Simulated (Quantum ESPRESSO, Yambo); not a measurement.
# A GW chain in Yambo: FeS2 (Marcasite), part 3 of 3

Aim: the G0W0 gap of FeS2 (Marcasite) on PBE, step by step.

Quantum ESPRESSO 7.5 and Yambo 5.3.0; PBE and many-body steps on it, plane waves. Known limits of the many-body steps: not at the basis limit; no spin polarisation; d states lean on the start; coarse k mesh.

So far. Step 3 (Bands along the symmetry lines): The gap is 0.787 eV, −0.050 eV from the run before at this level. Step 4 (Empty states on the mesh, 4×2×4 mesh, 364 bands): On this mesh the gap is 0.829 eV.

The database entry behind the starting cell differs from later determinations by our own check (an axis about 0.6 % short against later determinations), so it need not match the best structure at ambient conditions.

## (6) Screening and self-energy, 4×2×4 mesh, 364 bands, screening to 204.1 eV

Now the one-shot GW correction: screening in the RPA, then the self-energy of the levels asked for.

This step: G0W0 on PBE, plane waves, norm-conserving pseudopotentials.

Input file gw3.in:

```
HF_and_locXC
gw0
dyson
ppa
em1d
rim_cut
RandQpts= 1000000
RandGvec= 1 RL
EXXRLvcs= 82 Ry
VXCRLvcs= 328 Ry
Chimod= "HARTREE"
% BndsRnXp
 1 | 364 |
%
NGsBlkXp= 15 Ry
% LongDrXp
 1 | 1 | 1 |
%
% GbndRnge
 1 | 364 |
%
DysSolver= "n"
ExtendOut
PPAPntXp= 27.21138 eV
% QPkrange
 8 | 8 | 27 | 30 |
 6 | 6 | 27 | 30 |
 1 | 1 | 27 | 30 |
%
```

Launch:

```console
OMP_NUM_THREADS=1 mpirun -n 4 yambo -F gw3.in -J gw3 -C gw3 > gw3.log
```

The program printed:

```text
 Yambo, version 5.3.0

 [02] CORE Variables Setup
 =========================

  [... cell, symmetries and grids as in the set-up ...]

  [02.05] Energies & Occupations
  ==============================

  [X] === General ===
  [X] Electronic Temperature                        :  0.000000  0.000000 [eV K]
  [X] Bosonic    Temperature                        :  0.000000  0.000000 [eV K]
  [X] Finite Temperature mode                       : no
  [X] El. density                                   :  0.69436E+24 [cm-3]
  [X] Fermi Level                                   :  12.73885 [eV]

  [X] === Gaps and Widths ===
  [X] Conduction Band Min                           :  0.828547 [eV]
  [X] Valence Band Max                              :  0.000000 [eV]
  [X] Filled Bands                                  :  28
  [X] Empty Bands                                   :    29   364
  [X] Direct Gap                                    :  1.171307 [eV]
  [X] Direct Gap localized at k                     :   6
  [X] Indirect Gap                                  :  0.828547 [eV]
  [X] Indirect Gap between kpts                     :   8   6
  [X] Last valence band width                       :  0.925234 [eV]
  [X] 1st conduction band width                     :  0.947486 [eV]

 [03] Transferred momenta grid and indexing
 ==========================================

 IBZ Q-points                                      :  18
 BZ  Q-points                                      :   32

 K/Q-points units:
 rlu = crystal or reduced units; cc = cartesian coordinates; iku = interal k-units

 Q [ 1]         [rlu]:  0.000000  0.000000  0.000000
 Q [ 2]         [rlu]:  0.000000  0.000000  0.250000
 Q [ 3]         [rlu]:  0.000000  0.000000 -0.500000
 Q [ 4]         [rlu]:  0.000000 -0.500000  0.000000
 Q [ 5]         [rlu]:  0.000000 -0.500000  0.250000
 Q [ 6]         [rlu]:  0.000000 -0.500000 -0.500000
 Q [ 7]         [rlu]:  0.250000  0.000000  0.000000
 Q [ 8]         [rlu]:  0.250000  0.000000  0.250000
 Q [ 9]         [rlu]:  0.250000  0.000000 -0.500000
 Q [10]         [rlu]:  0.250000 -0.500000  0.000000
     [... 6 further rows ...]
 Q [17]         [rlu]: -0.500000 -0.500000  0.250000
 Q [18]         [rlu]: -0.500000 -0.500000 -0.500000

 [04] Coloumb potential Random Integration (RIM)
 ===============================================

  [04.01] RIM initialization
  ==========================

  * Diagonal components only detected *

  8 x (sBL volume)        :  0.113941 [a.u.]
  sBZ random points       :  1000000
  Points outside the sBZ  :   7992674
  RL volume               :  0.455765 [a.u.]
  Integrated volume       :  0.456183 [a.u.]

  [04.02] RIM integrals
  =====================

  Gamma point sphere radius             :  0.087938 [a.u.]
  Points outside the sphere             :   799957
  [Int_sBZ(q=0) 1/q^2]*(Vol_sBZ)^(-1/3) =:  7.516099
                                 should be <:  7.795600

  Summary of Coulomb integrals for non-metallic bands |Q|[au] RIM/Bare

  Q [1] 0.100000E-4 0.964146 * Q [7] 0.187214 0.870156
  Q [2] 0.246656 1.041117 * Q [4] 0.308434 1.164716
  Q [8] 0.309658 1.012278 * Q [10] 0.360805 1.082167
  Q [13] 0.374428 0.969121 * Q [5] 0.394931 1.085846
  Q [11] 0.437058 1.051129 * Q [14] 0.448369 0.993112
  Q [16] 0.485106 1.017945 * Q [3] 0.493311 1.016749
  Q [9] 0.527641 1.011751 * Q [17] 0.544212 1.015843
  Q [6] 0.581797 1.024693 * Q [12] 0.611176 1.019169
  Q [15] 0.619316 1.004391 * Q [18] 0.691870 1.010305

 [05] Dipoles
 ============

  [05.01] Setup: observables and procedures
  =========================================

  [WARNING] [x,Vnl] slows the Dipoles computation. To neglect it rename the ns.kb_pp file

 [06] Dynamic Dielectric Matrix (PPA)
 ====================================

 [WR./gw3//ndb.pp]---------------------------------------------------------------
  Brillouin Zone Q/K grids (IBZ/BZ)                :   18   32   18   32
  RL vectors                                       :   8413 [WF]
  Coulomb cutoff potential                         : none
  Electronic Temperature                           :  0.000000 [K]
  Bosonic    Temperature                           :  0.000000 [K]
  PPA    diel. fun.  energies                      : Perdew, Burke & Ernzerhof(X)+Perdew, Burke & Ernzerhof(C)
  wavefunctions                                    : Perdew, Burke & Ernzerhof(X)+Perdew, Burke & Ernzerhof(C)
  Global Gauge                                     : length
  X matrix size                                    :   529
  X band range                                     :     1   364
  X e/h energy range                               : -1.000000 -1.000000 [eV]
  X Time ordering                                  : R
  X Hxc Kernel                                     : HARTREE
  X Drude frequency                                :  0.000000  0.000000
  X poles                                          :  100.0000 [o/o]
  RL vectors in the sum                            :   8413
  [r,Vnl] included                                 : yes
  Field direction                                  :  0.577350E-5  0.577350E-5  0.577350E-5
  BZ energy Double Grid                            : no
  BZ energy DbGd points                            : 0
  BZ Q point size factor                           : -1.000000
  X Optical Averaged directions                    : none

 [07] Local Exchange-Correlation + Non-Local Fock
 ================================================

 [VXC] Plane waves :   54623
 [EXS] Plane waves :   6815

 QP @ state[ 1 ] K range:  1  1
 QP @ state[ 1 ] b range:  27  30
 QP @ state[ 2 ] K range:   6   6
 QP @ state[ 2 ] b range:  27  30
 QP @ state[ 3 ] K range:   8   8
 QP @ state[ 3 ] b range:  27  30

 [xc] Functional : Perdew, Burke & Ernzerhof(X)+Perdew, Burke & Ernzerhof(C)
 [xc] LIBXC used to calculate xc functional
  PP Number of Atomic Species                      :  2
  NLCC RL compoments                               :   54623
  PP Number of Atomic Species                      :  2
  NLCC RL compoments                               :   54623

 [xc] E_xc :  -35.09860 [Ha]
      E_xc :  -70.19719 [Ry]

  Local XC kind (lXC) : Perdew, Burke & Ernzerhof(X)+Perdew, Burke & Ernzerhof(C)
  Non-Local XC kind (nlXC) : Hartree-Fock

  Corrections @ K [1] :  [eV]
 <27|nlXC|27> = -30.39595 -0.31591E-17 <27|lXC|27> = -26.40828  0.000000
 <28|nlXC|28> = -27.58984  0.11337E-16 <28|lXC|28> = -25.53873  0.000000
 <29|nlXC|29> = -9.678085 -0.17481E-17 <29|lXC|29> = -13.29749  0.000000
 <30|nlXC|30> = -22.27416 -0.23005E-17 <30|lXC|30> = -26.69402  0.000000

  Corrections @ K [6] :  [eV]
 <27|nlXC|27> = -32.52967  0.18609E-16 <27|lXC|27> = -27.10624  0.75527E-15
 <28|nlXC|28> = -32.52910 -0.14721E-16 <28|lXC|28> = -27.10644  0.000000
 <29|nlXC|29> = -21.24549 -0.30461E-17 <29|lXC|29> = -26.78230 -0.15105E-14
 <30|nlXC|30> = -21.24507 -0.30601E-17 <30|lXC|30> = -26.78220 -0.18882E-15

  Corrections @ K [8] :  [eV]
 <27|nlXC|27> = -29.17904  0.74079E-17 <27|lXC|27> = -24.87497  0.000000
 <28|nlXC|28> = -29.65248  0.21706E-17 <28|lXC|28> = -25.34800  0.000000
 <29|nlXC|29> = -17.87487  0.18515E-17 <29|lXC|29> = -23.79391 -0.75527E-15
 <30|nlXC|30> = -18.64312 -0.33978E-17 <30|lXC|30> = -23.72930  0.000000

 [08] Dyson equation: Newton solver
 ==================================

  [08.01] G0W0 (W PPA)
  ====================

  [  GW  ] Bands range     :     1   364
  [GW/PPA] G damping       :  0.100000 [eV]

  QP @ state[ 1 ] K range:  1  1
  QP @ state[ 1 ] b range:  27  30
  QP @ state[ 2 ] K range:   6   6
  QP @ state[ 2 ] b range:  27  30
  QP @ state[ 3 ] K range:   8   8
  QP @ state[ 3 ] b range:  27  30

   Sc/G bands                                       :     1   364
   Sc/G damping                                     :  0.100000 ev
   Sc bands terminator                              : no
   Sx RL components                                 :   6815

   QP @ state[ 1 ] K range                          :  1  1
   QP @ state[ 1 ] b range                          :  27  30
   QP @ state[ 2 ] K range                          :   6   6
   QP @ state[ 2 ] b range                          :  27  30
   QP @ state[ 3 ] K range                          :   8   8
   QP @ state[ 3 ] b range                          :  27  30
   GF energies kind                                 : Perdew, Burke & Ernzerhof(X)+Perdew, Burke & Ernzerhof(C)
   GF WF`s kind                                     : Perdew, Burke & Ernzerhof(X)+Perdew, Burke & Ernzerhof(C)
   Xs energies kind                                 : Perdew, Burke & Ernzerhof(X)+Perdew, Burke & Ernzerhof(C)
   Xs WF`s kind                                     : Perdew, Burke & Ernzerhof(X)+Perdew, Burke & Ernzerhof(C)

 [11] Game Over & Game summary
```

This step gave:

| Property | Result |
| --- | --- |
| G0W0 gap on the points computed | 0.3292 eV |
| starting gap on the mesh | 0.8285 eV |
| k of the valence top | 0.25, 0, 0.25 |
| k of the conduction bottom | 0, 0, 0 |
| least direct G0W0 gap on the computed points | 0.7438 eV |
| Z at the valence top | 0.7211 |
| Z at the conduction bottom | 0.7837 |

The gap on the mesh goes from 0.83 eV to 0.33 eV, a correction of −0.50 eV.

Limits: finite bands, cutoff and mesh; no spin polarisation; d states lean on the start; coarse k mesh. v1 is the top filled band, c1 the lowest empty one. Levels before and after the correction, in eV, zero at the valence-band top of each column:

```tsv
	conduction bottom	valence top
Kohn-Sham	0.83	0.00
G0W0	0.33	0.00
```

```tsv
	level	energy (eV)
Kohn-Sham	Γ v2	-0.758
Kohn-Sham	Γ v1	-0.508
Kohn-Sham	Γ c1	1.150
Kohn-Sham	Γ c2	1.414
Kohn-Sham	(0.25 0 0.25) v2	-0.202
Kohn-Sham	(0.25 0 0.25) v1	0.000
Kohn-Sham	(0.25 0 0.25) c1	1.298
Kohn-Sham	(0.25 0 0.25) c2	1.657
G0W0	Γ v2	-0.597
G0W0	Γ v1	-0.415
G0W0	Γ c1	0.329
G0W0	Γ c2	1.751
G0W0	(0.25 0 0.25) v2	-0.236
G0W0	(0.25 0 0.25) v1	0.000
G0W0	(0.25 0 0.25) c1	1.439
G0W0	(0.25 0 0.25) c2	1.756
```

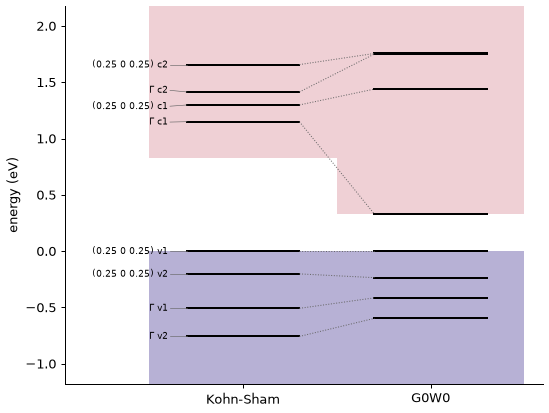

Levels before and after the correction. Shaded: valence and conduction bands.

## (7) Where the time went

Times are wall times on the hardware named with each run, good to a factor of about two.

```tsv
step	time	memory (GiB)
ground state	83 s	0.6
bands along the symmetry lines	34 s	0.37
empty states on the mesh	2.5 min	1.1
```

## (8) Outcome

```json
{
 "PBE gap": "0.79 eV, indirect",
 "G0W0 gap on the mesh": "0.33 eV",
 "G0W0 gap over the zone (rigid shift)": "0.29 eV",
 "GW settings": "4×2×4 mesh, 364 bands, screening to 204.1 eV, Godby-Needs plasmon pole",
 "known limits": "not at the basis limit; no spin polarisation; d states lean on the start; coarse k mesh"
}
```

G0W0 moves the gap on the mesh from 0.83 eV to 0.33 eV (−0.50 eV), with Z of 0.72 and 0.78 at the edges. The mesh misses the band edges by 0.04 eV in all; a rigid shift gives 0.29 eV for the zone. Only 3 of the mesh's irreducible points were corrected, so a valley elsewhere could overtake. The dearest step here is «screening and self-energy». Bands and cutoff are finite, so the gap is not at the basis limit. The miss can reach some tenths of an eV and take either sign; the mesh is an error of its own. In the G0W0 run levels were corrected at 3 k points alone, so a gap called «on the mesh» is the least over those, and an edge elsewhere would be missed. The 4×2×4 mesh is coarse for this cell, which bears on the long-range parts of exchange and screening. The runs have no spin polarisation. For a closed low-spin shell that is the natural state; where a d or f shell is open it is a constraint, and the gap is then not the crystal's own. With d states at the gap, one-shot GW leans hard on its start.

[Paths, hosts, dates, memory and timing lines, banners, echoed tables and standing remarks are left out of the program output.]

[Logs are printed without paths, hosts, clocks, repeated set-up lines and the standing remarks that a program may print on its own settings, such as how far it seeks lower states.]

[Runs of the session that timed out or met a known fault of the program may be left out.]

[Hosts, paths, dates, database ids (printed as entryN), source tags and the programs' standing remarks are cut or masked in the printed files.]
